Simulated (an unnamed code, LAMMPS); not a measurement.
## Hybrid functionals on Al2O3 with crystalline order left by the classical run (115 atoms)

What does exact exchange change in Al2O3 with crystalline order left by the classical run (115 atoms)?

Method: Kohn-Sham DFT, PBE, PAW (set soft_2), plane waves, in the unnamed code.

**What experiment says.** The density of powdered alumina glass made by anodizing aluminium was measured with a helium pycnometer at room temperature (“Structure of alumina glass”, 2022, PMC8752723): density 3.05 g/cm³; number of O about Al 4.73 (by 27Al MAS NMR).

**1. Set-up**

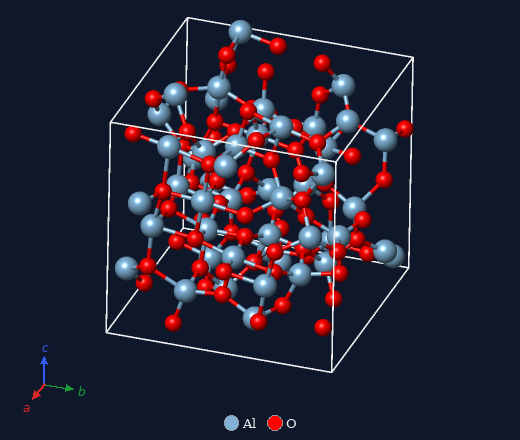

The cell as given, slightly off an axis (aluminium light blue, oxygen red). Bonds to atoms that aren't drawn are left out. Some periodic images of atoms are drawn too.

The cell holds 115 atoms: 46 Al and 69 O. Cell: a = 10.628 Å, b = 10.628 Å, c = 10.628 Å, α = 90.0°, β = 90.0°, γ = 90.0°. 115 atoms (46 Al, 69 O) placed at random at 3 g/cm³, melted at 5000 K for 10 ps at fixed volume with the Morse and Coulomb pair potential with partial charges (Pedone, Malavasi, Menziani, Cormack and Segre, J. Phys. Chem. B 110, 11780 (2006)). Quenched from 5000 K to 300 K at 25 K/ps and fixed volume, held 10 ps at zero pressure.

Limits known from the start: The quench rate of 25 K/ps far exceeds what a furnace or splat quench reaches, so expect more defects and frozen-in strain than in a real sample. The network of bonds at the start is that of the classical potential that made the cell, and needn't be the one that DFT or experiment would give. The Brillouin zone is sampled at Γ only, in a cell whose shortest periodic width is 11 Å.

**2. Making the structure**

A classical potential makes the cell.

This step: classical MD, Morse and Coulomb pair potential with partial charges (Pedone, Malavasi, Menziani, Cormack and Segre, J. Phys. Chem. B 110, 11780 (2006)) (LAMMPS 22 Jul 2025 - Update 4).

in.lmp reads:

```
# melt-quench of Al46O69
units metal
atom_style charge
boundary p p p
region box block 0 10.9096 0 10.9096 0 10.9096
create_box 2 box
mass 1 26.9815   # Al
mass 2 15.9990   # O
create_atoms 1 random 46 227462 NULL overlap 1.5 maxtry 2000
create_atoms 2 random 69 227469 NULL overlap 1.5 maxtry 2000
pair_style hybrid/overlay pedone 5.5 coul/long 8.0
pair_coeff * * coul/long
pair_coeff 1 2 pedone 0.361581 1.900442 2.164818 0.9   # Al-O
pair_coeff 2 2 pedone 0.042395 1.379316 3.618701 22   # O-O
set type 1 charge 1.8
set type 2 charge -1.2
kspace_style pppm 1.0e-4
neigh_modify delay 0 every 1 check yes
thermo_style custom step time temp pe press density
thermo_modify norm yes
timestep 0.002
thermo 100
min_style cg
minimize 1e-4 1e-4 200 2000
reset_timestep 0
velocity all create 5000 227463 mom yes dist gaussian
fix lim all nve/limit 0.05
fix lan all langevin 5000 5000 0.2 227464 zero yes
thermo 500
run 1000 post no
unfix lim
unfix lan
thermo 833
fix md all nvt temp 5000 5000 0.2
run 5000 post no
unfix md
thermo 9400
fix md all nvt temp 5000 300 0.2
run 94000 post no
unfix md
thermo 1666
fix md all npt temp 300 300 0.2 iso 0 0 2
run 5000 post no
unfix md
write_dump all custom glass.dump id type xs ys zs modify sort id
```

Run with:

```
$ lmp -in in.lmp -log none -nocite
```

Numbers of over 12 decimals in the logs are rounded to 6 here.

What it wrote:

```text
LAMMPS (22 Jul 2025 - Update 4)
Created orthogonal box = (0 0 0) to (10.9096 10.9096 10.9096)
Created 46 atoms
Created 69 atoms
PPPM initialization ...
  G vector (1/distance) = 0.38235357
  grid = 12 12 12
  estimated relative force accuracy = 5.5539873e-05
   Step          Time           Temp          PotEng         Press         Density
         0   0              0             -1.4303468      867127.78      2.9990261
        68   0.136          0             -13.417808     -71492.834      2.9990261
68 steps with 115 atoms
Minimization stats:
  Stopping criterion = energy tolerance
  Energy initial, next-to-last, final =
     -1.43034677977391  -13.4168472972511  -13.4178078601711
  Force two-norm initial, final = 334.08366 1.8301054
  Iterations, force evaluations = 68 84
   Step          Time           Temp          PotEng         Press         Density
[... 7 lines left out ...]
      2499   4.998          4937.0824     -12.705853      59346.275      2.9990261
      3332   6.664          4868.2079     -12.779387      46094.814      2.9990261
      4165   8.33           5057.6067     -12.688702      47264.132      2.9990261
      4998   9.996          5181.8343     -12.759611     -7172.2236      2.9990261
      5831   11.662         4317.8333     -12.689555      30511.309      2.9990261
[... 1 line left out ...]
5000 steps with 115 atoms
   Step          Time           Temp          PotEng         Press         Density
[... 12 lines left out ...]
94000 steps with 115 atoms
   Step          Time           Temp          PotEng         Press         Density
[... 1 line left out ...]
    101626   203.252        311.01085     -13.579618      15830.495      3.2699447
    103292   206.584        296.55076     -13.578604      3744.3066      3.2443233
    104958   209.916        299.33873     -13.583642      9923.9074      3.2621808
    105000   210            272.26377     -13.580051     -697.59515      3.2435409
5000 steps with 115 atoms
```

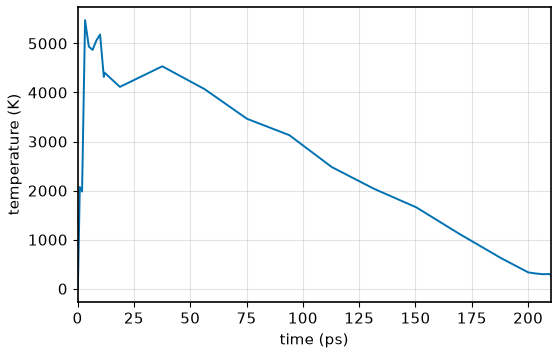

Temperature, plotted against time.

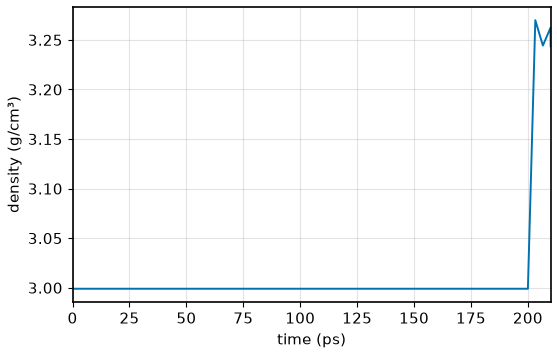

Density against time.

**3. Plane-wave single point**

The first run fixes the reference, at a cutoff of 420 eV.

input.yaml reads:

```yaml
crystal:
  lattice:
    - [10.62827, 0.0, 0.0]
    - [0.0, 10.62827, 0.0]
    - [0.0, 0.0, 10.62827]
  atoms:
    - { symbol: Al, position: [0.65095, 0.31894, 0.37725] }
    - { symbol: Al, position: [0.19378, 0.2098, 0.80344] }
    - { symbol: Al, position: [0.66693, 0.90955, 0.46098] }
    - { symbol: Al, position: [0.43054, 0.77707, 0.19266] }
    - { symbol: Al, position: [0.33999, 0.73459, 0.68952] }
    - { symbol: Al, position: [0.1603, 0.70522, 0.15136] }
    - { symbol: Al, position: [0.9911, 0.69538, 0.34966] }
    - { symbol: Al, position: [0.34328, 0.49434, 0.15947] }
    - { symbol: Al, position: [0.01273, 0.93358, 0.04945] }
    - { symbol: Al, position: [0.83348, 0.36, 0.60946] }
    - { symbol: Al, position: [0.55988, 0.27033, 0.69148] }
    - { symbol: Al, position: [0.02125, 0.24244, 0.9884] }
    - { symbol: Al, position: [0.93218, 0.4903, 0.84911] }
    - { symbol: Al, position: [0.25777, 0.62125, 0.44956] }
    - { symbol: Al, position: [0.49648, 0.13535, 0.47144] }
    - { symbol: Al, position: [0.1866, 0.10489, 0.44823] }
    - { symbol: Al, position: [0.33062, 0.23329, 0.06721] }
    - { symbol: Al, position: [0.1819, 0.94637, 0.68683] }
    - { symbol: Al, position: [0.36177, 0.46174, 0.82861] }
    - { symbol: Al, position: [0.83537, 0.13963, 0.45206] }
    - { symbol: Al, position: [0.0102, 0.5746, 0.59096] }
    - { symbol: Al, position: [0.68735, 0.65222, 0.94343] }
    - { symbol: Al, position: [0.37588, 0.87964, 0.44617] }
    - { symbol: Al, position: [0.52167, 0.55544, 0.32965] }
    - { symbol: Al, position: [0.82427, 0.20269, 0.83352] }
    - { symbol: Al, position: [0.84229, 0.89196, 0.84244] }
    - { symbol: Al, position: [0.5887, 0.38889, 0.07811] }
    - { symbol: Al, position: [0.0726, 0.71918, 0.84755] }
    - { symbol: Al, position: [0.34326, 0.32038, 0.3634] }
    - { symbol: Al, position: [0.16264, 0.37616, 0.58985] }
    - { symbol: Al, position: [0.65218, 0.44481, 0.79707] }
    - { symbol: Al, position: [0.70146, 0.75333, 0.26906] }
    - { symbol: Al, position: [0.16043, 0.48313, 0.01078] }
    - { symbol: Al, position: [0.58708, 0.14801, 0.95391] }
    - { symbol: Al, position: [0.86311, 0.60933, 0.11535] }
    - { symbol: Al, position: [0.73743, 0.67746, 0.6366] }
    - { symbol: Al, position: [0.08273, 0.40584, 0.29964] }
    - { symbol: Al, position: [0.9256, 0.86841, 0.57939] }
    - { symbol: Al, position: [0.01213, 0.12389, 0.2426] }
    - { symbol: Al, position: [0.25387, 0.9781, 0.20037] }
    - { symbol: Al, position: [0.82692, 0.49809, 0.36557] }
    - { symbol: Al, position: [0.83571, 0.29323, 0.17179] }
    - { symbol: Al, position: [0.76024, 0.00565, 0.18718] }
    - { symbol: Al, position: [0.42156, 0.02404, 0.75468] }
    - { symbol: Al, position: [0.99982, 0.13651, 0.63947] }
    - { symbol: Al, position: [0.59093, 0.91326, 0.97395] }
    - { symbol: O, position: [0.83531, 0.80129, 0.6994] }
    - { symbol: O, position: [0.50142, 0.83719, 0.07046] }
    - { symbol: O, position: [0.01646, 0.28603, 0.21562] }
    - { symbol: O, position: [0.01695, 0.18891, 0.81833] }
    - { symbol: O, position: [0.02968, 0.09227, 0.06677] }
    - { symbol: O, position: [0.26363, 0.05995, 0.79892] }
    - { symbol: O, position: [0.16052, 0.70359, 0.33977] }
    - { symbol: O, position: [0.5194, 0.02869, 0.87743] }
    - { symbol: O, position: [0.17448, 0.54815, 0.55996] }
    - { symbol: O, position: [0.48846, 0.3836, 0.77248] }
    - { symbol: O, position: [0.986, 0.84437, 0.9088] }
    - { symbol: O, position: [0.85091, 0.2471, 0.01761] }
    - { symbol: O, position: [0.53986, 0.71182, 0.30453] }
    - { symbol: O, position: [0.82449, 0.67727, 0.3269] }
    - { symbol: O, position: [0.85213, 0.59706, 0.95204] }
    - { symbol: O, position: [0.84748, 0.12807, 0.26365] }
    - { symbol: O, position: [0.35263, 0.88467, 0.28836] }
    - { symbol: O, position: [0.51536, 0.96367, 0.4772] }
    - { symbol: O, position: [0.99357, 0.51311, 0.38234] }
    - { symbol: O, position: [0.16716, 0.18664, 0.62316] }
    - { symbol: O, position: [0.23073, 0.37009, 0.7532] }
    - { symbol: O, position: [0.14206, 0.64698, 0.97566] }
    - { symbol: O, position: [0.65161, 0.04905, 0.0721] }
    - { symbol: O, position: [0.82872, 0.95936, 0.48013] }
    - { symbol: O, position: [0.8175, 0.04156, 0.86216] }
    - { symbol: O, position: [0.66581, 0.36529, 0.6248] }
    - { symbol: O, position: [0.14974, 0.05683, 0.29131] }
    - { symbol: O, position: [0.66004, 0.2273, 0.82752] }
    - { symbol: O, position: [0.83358, 0.38694, 0.78953] }
    - { symbol: O, position: [0.3432, 0.14431, 0.41299] }
    - { symbol: O, position: [0.02754, 0.4121, 0.95506] }
    - { symbol: O, position: [0.32466, 0.08123, 0.11277] }
    [... 31 atom lines left out ...]
    - { symbol: O, position: [0.23382, 0.96124, 0.52655] }
    - { symbol: O, position: [0.36164, 0.60181, 0.77094] }
    - { symbol: O, position: [0.01308, 0.59722, 0.75202] }
    - { symbol: O, position: [0.84724, 0.18846, 0.63017] }
    - { symbol: O, position: [0.01643, 0.9766, 0.66354] }
    - { symbol: O, position: [0.99286, 0.73596, 0.51838] }
kpoints:
  mp_grid: { grid: [1, 1, 1] }
hamiltonian:
  xc: pbe
scf:
  occupations: { method: fixed }
output:
  forces: true
  stress: true
  populations: true
  dos:
    method: { smearing: { sigma: 0.08 } }
    de: 0.1
    projected: { site_lists: { Al: [Al], O: [O] } }
  eigenvalues: true
  write_density: true
  write_potential: true
  volumetric_format: npy
```

Run with:

```
$ dft run input.yaml --threads 4 --pin off --max-ram 15872MiB --backend cpu --events-out ev --progress --plain --runs-dir out
```

What it wrote:

```text
Engine: dft, x86_64-unknown-linux-gnu
Pseudopotentials: kind: paw
Pseudopotential: Al, paw, valence charge 3, recommended cutoff 420 eV (normal), Al.paw
Pseudopotential: O, paw, valence charge 6, recommended cutoff 420 eV (normal), O.paw
[... 5 lines on functional and potentials left out ...]
Crystal: 115 atoms, lattice volume = 1200.571 Å³
Basis set: ecut = 420 eV, 23583 PW (Γ), exchange–correlation on 144×144×144 points (8 copies of the dense FFT grid, shifted against one another)
Bands: 391, of which v1, the nominal top of the filled ones, is band 276 counted from 1 (275 counted from 0)
Symmetry: 1 space group operations
Space group: P1 (ITA 1), of the structure as read, at distance tolerance 1.1e-4 Å
k-points: 1
[... 5 lines on functional and potentials left out ...]
Initial density: superposition of atomic densities (neutral atoms: chi_scale 0, normalization atom), corrected by the library's trained network
Initial wavefunctions: pseudopotential atomic-orbital guess
Functional: x = pbe(κ = 0.804, μ = 0.219515), c = pbe(β = 0.066725)
SCF iter   1: F=—  HF=-64027.584863 eV  |F-HF|=—  |Δ(HF+E_count)|=         —  Δρ=2.50e-3  dr2=1.23e-1  ethr=1.77e-3  ⟨swp⟩=5.0  Hψ=1418  notcnv=0  defer=112
preconditioner: auto → Resta (q_TF=auto, 2.397 Å⁻¹)  ε∞=3.4  [insulator: Δε(μ)=3.685 eV  Ē_g=16.265 eV  n_scr=256 (ndim 8)  ℏωp=25.2 eV  f_vac=0.049  ε∞_Penn≈3.4]
SCF iter   2: F=—  HF=-64027.562860 eV  |F-HF|=—  |Δ(HF+E_count)|=   2.20e-2  Δρ=1.33e-3  dr2=2.88e-2  ethr=2.23e-5  ⟨swp⟩=2.0  Hψ=729  notcnv=0  defer=112
SCF iter   3: F=—  HF=-64027.564184 eV  |F-HF|=—  |Δ(HF+E_count)|=   1.32e-3  Δρ=5.97e-4  dr2=7.09e-3  ethr=5.21e-6  ⟨swp⟩=3.0  Hψ=497  notcnv=0  defer=113
SCF iter   4: F=—  HF=-64027.564003 eV  |F-HF|=—  |Δ(HF+E_count)|=   1.81e-4  Δρ=1.79e-4  dr2=4.35e-4  ethr=1.28e-6  ⟨swp⟩=2.0  Hψ=496  notcnv=0  defer=113
SCF iter   5: F=—  HF=-64027.564201 eV  |F-HF|=—  |Δ(HF+E_count)|=   1.98e-4  Δρ=1.10e-4  dr2=1.16e-4  ethr=7.88e-8  ⟨swp⟩=2.0  Hψ=541  notcnv=0  defer=113
SCF iter   6: F=—  HF=-64027.564211 eV  |F-HF|=—  |Δ(HF+E_count)|=   9.72e-6  Δρ=2.95e-5  dr2=1.14e-5  ethr=2.09e-8  ⟨swp⟩=2.0  Hψ=539  notcnv=0  defer=109
SCF iter   7: F=—  HF=-64027.565879 eV  |F-HF|=—  |Δ(HF+E_count)|=   1.67e-3  Δρ=1.72e-5  dr2=2.59e-6  ethr=2.06e-9  ⟨swp⟩=2.0  Hψ=667  notcnv=0  defer=109
SCF iter   8: F=—  HF=-64027.565882 eV  |F-HF|=—  |Δ(HF+E_count)|=   2.22e-6  Δρ=9.26e-6  dr2=8.22e-7  ethr=4.70e-10  ⟨swp⟩=2.0  Hψ=558  notcnv=0  defer=109
SCF iter   9: F=—  HF=-64027.565882 eV  |F-HF|=—  |Δ(HF+E_count)|=   1.28e-7  Δρ=4.23e-6  dr2=1.50e-7  ethr=1.49e-10  ⟨swp⟩=2.0  Hψ=558  notcnv=0  defer=109
SCF iter  10: F=-64027.565882 eV  HF=-64027.565882 eV  |F-HF|=9.90e-9  |Δ(HF+E_count)|=   7.20e-9  Δρ=1.12e-6  dr2=1.08e-8  ethr=1.81e-11  ⟨swp⟩=27.0  Hψ=3731  notcnv=0
SCF 1 converged in 10 iterations: F = -64027.565882 eV  dr2 = 1.08e-8
  greatest PAW one-centre occupation: 0.867 electrons in one spin orbital (limit 2), on the O atom at site 53 (counted from 0), in its partial waves of l = 0
SCF converged after 10 iterations
Free energy (F): -64027.565882 eV
Harris-Foulkes:  -64027.565882 eV  (|F-HF|=9.90e-9)
Internal energy: -64027.565882 eV  (E = F + TS)
E sigma→0 (E₀):  -64027.565882 eV
Fermi energy:    5.995986 eV
--- Per-component energies (eV) ---
  E_band       = -670.288251
  E_kinetic    = 13598.044024
  E_local      = -30228.261408  (includes V_loc(G=0)·N_el)
  E_nonlocal   = 3782.001079
  E_hartree    = 11436.353945
  E_xc         = -7035.314837
  E_vxc        = -7981.089330  (∫ρ·V_xc dr)
  E_paw        = -32480.287774  (= ΣΔE_a)
  E_vpaw       = -2713.862837  (= ΣTr[D̂ρ^β])
  E_aug_tail   = 0.175259  (compensation charges beyond the density's cutoff)
  E_ewald      = -23100.276169
  E_smearing   = -0.000000  (= −TS)
  E_closure    = -0.000000  (closes the sum)
  Σ components = -64027.565882   (vs F -64027.565882, Δ=0.00e0)
--- Forces (eV/Å), atoms counted from 1 ---
  atom   1  Al     0.19963583     0.04517958    -0.05802870
  atom   2  Al    -0.78294290     0.76119902    -0.93110823
  atom   3  Al     0.88838291     0.23663367     0.90733859
  atom   4  Al     0.52581647    -0.83193854     0.38798357
  atom   5  Al     0.15105492     0.64983233     1.12272355
  atom   6  Al    -0.52096543    -1.00726912     0.15356662
  atom   7  Al     0.97563491    -1.24150422    -0.47300188
  atom   8  Al     0.13432477    -0.18532820     0.54700960
  atom   9  Al     0.10004452    -1.07423936     0.19612128
  atom  10  Al     0.73992856     1.28678779    -0.91549121
  atom  11  Al     0.50402926    -1.66744586     0.09402839
  atom  12  Al     1.02018647    -0.99216414    -0.08750606
  atom  13  Al     0.90926192     2.00792183     1.67889201
  atom  14  Al    -0.10420322     1.50114616    -2.40411582
[...]
atom 114  O      0.81539763    -1.01506407     0.69978636
  atom 115  O      0.59590249    -0.61784005    -0.94403271
  max |Σ_I F_I| component: 1.22e-4 eV/Å
--- Stress (GPa, compression-positive) ---
       17.027563       1.114075       0.113061
        1.114072      14.635407       0.084606
        0.113059       0.084599       9.400929
  P = ⅓ Tr σ = 13.6880 GPa (136.880 kbar)
--- Band table (eV) ---
  k-point 0: bands = ["-13.8659", "-13.5970", "-13.4435", "-13.3867", [... 375 levels ...], "17.1459", "17.1754", "17.1877", "17.2716", "17.3423", "17.3562", "17.3773", "17.4315", "17.4530", "17.4944", "17.5316", "17.5716"]
--- Löwdin populations: 115 sites ---
  site symbol       q [e]
     0     Al      1.6692
     1     Al      1.6668
     2     Al      1.6185
[...]
114      O      6.8302
  spilling = 0.008501 (of n_electrons = 552.000000)
```

Run time: 20 s. Hardware: 4 threads of Intel Xeon Platinum 8259CL at 2.50GHz (Skylake/Cascade Lake), shared host; peak memory 1.6 GiB; 64 s of CPU time.

Numbers from this run:

```
free energy                                      : -64027.5659 eV
free energy per atom                             : -556.7614 eV/atom
SCF cycles                                       : 10
pressure                                         : 13.69 GPa
r.m.s. force component                           : 0.9614 eV/Å
longest force                                    : 3.296 eV/Å
Fermi energy                                     : 5.996 eV
gap (highest filled to lowest empty level) : 3.607 eV
spilling of the projection                       : 0.008501
```

The r.m.s. force component of 0.96 eV/Å and the pressure of 14 GPa set the scale for the differences below.

(Continued in part 2 of 4.)

[Logs are printed without paths, hosts, clocks, repeated set-up lines and the standing remarks that a program may print on its own settings, such as how far it seeks lower states.]

[Hosts, paths, dates, database ids (printed as entryN), source tags and the programs' standing remarks are cut or masked in the printed files.]
